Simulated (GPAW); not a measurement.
# The K edge of Ti

Titanium (Ti) in the cubic space group Im3̄m; a = 3.282 Å. The nearest neighbours of the Ti atom in question are 14 Ti at 2.84 to 3.28 Å. The Ti K edge was computed with LDA in GPAW, from dipole transitions into the empty bands. One of the 8 atoms of the repeated cell carries a core hole, and the excited electron sits in the lowest empty state. Each line is drawn as a Gaussian of 0.94 eV full width that widens to 3.5 eV at 25 eV.

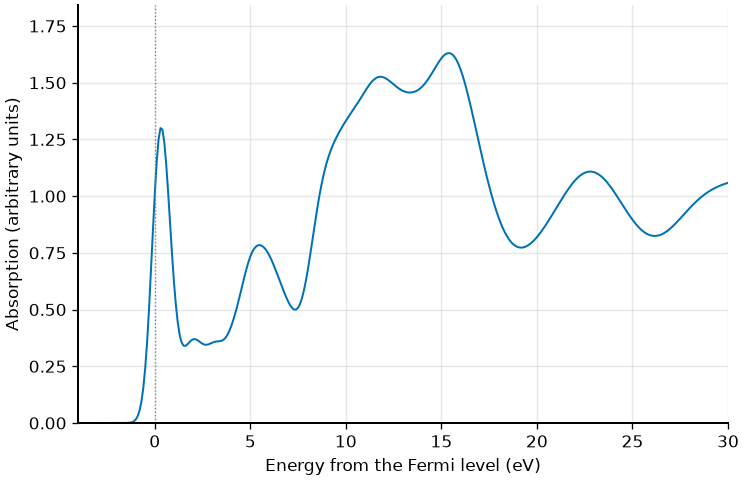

The strongest maximum lies 15.4 eV above the Fermi level, with others at 0.3 eV, 2.1 eV, 5.5 eV, 11.8 eV and 22.8 eV. Quadrupole transitions into the 3d states, which add to the pre-edge, are left out. The cell is small for a core hole: its images are 5.7 Å away.

Measured cost of the runs behind these results (GPAW, LDA, Ti, cutoff 430 eV), all on 4 MPI ranks of Intel Xeon Platinum 8488C (Sapphire Rapids), shared host:

| run | atoms | k-mesh | spectrum's k-mesh | empty bands | core hole | wall time |
| --- | --- | --- | --- | --- | --- | --- |
| SCF | 1 | 11×11×11 | – | – | – | 3.7 s |
| core-level spectrum | 8 | 5×5×5 | 7×7×7 | 127 | XCH | 59 s |
